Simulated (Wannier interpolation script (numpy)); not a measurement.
# Berry curvature of Fe₃Si

Gupeiite (Fe₃Si) in the cubic space group Fm3̄m, with a = 5.655 Å. PBE with spin–orbit coupling in Quantum ESPRESSO; Wannier functions on 4 × 4 × 4 k-points give the curvature at any point between. The map shows the z component of the Berry curvature of the filled states on the plane through Γ at right angles to [1 0 1], over one repeat of the reciprocal lattice. x, y and z run along the cube edges. The majority spins point along +z; turning them round would reverse the colours.

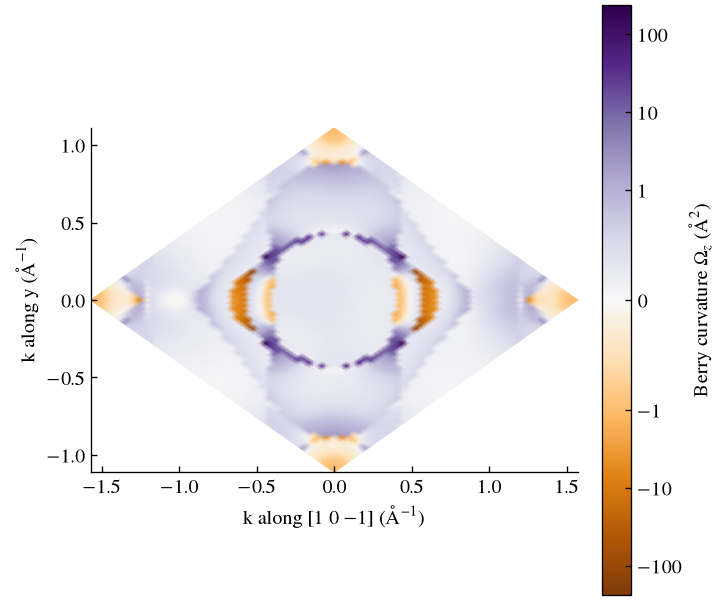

The curvature is very uneven: 0.9 % of the points hold half of its total size. Sampled on 61 × 61 points, the values run from −176 to 237 Å², and the colour scale is logarithmic away from zero. The points lie 0.032 Å⁻¹ apart; finer structure doesn't show, so thin lines can break up into dashes, and the extremes depend on the spacing. Large values arise where a filled and an empty band nearly touch. Sums over the zone, such as the Hall conductivity, therefore need dense meshes.

Values given without a source come from calculations.

Measured cost of this study's runs, whether or not they are used above (PBE, spin-orbit, Fe3Si, 4 atoms, cutoff 1047.6 eV), on shared hosts:

| program | run | k-mesh | hardware | wall time |
| --- | --- | --- | --- | --- |
| Quantum ESPRESSO's pw.x | SCF | 7×7×7 | 4 MPI ranks of Intel Xeon Platinum 8375C at 2.90GHz (Ice Lake) | 2.8 min |
| Quantum ESPRESSO's pw.x | states at fixed density | 4×4×4 | 4 MPI ranks of Intel Xeon Platinum 8375C at 2.90GHz (Ice Lake) | 3.6 min |
| Wannier interpolation script | sums over meshes up to 64×64×64 | 4×4×4 | 4 threads of Intel Xeon Platinum 8375C at 2.90GHz (Ice Lake) | 2.8 min |

Each time is that of one step. Some steps read the files of earlier runs, which need not all be listed here.
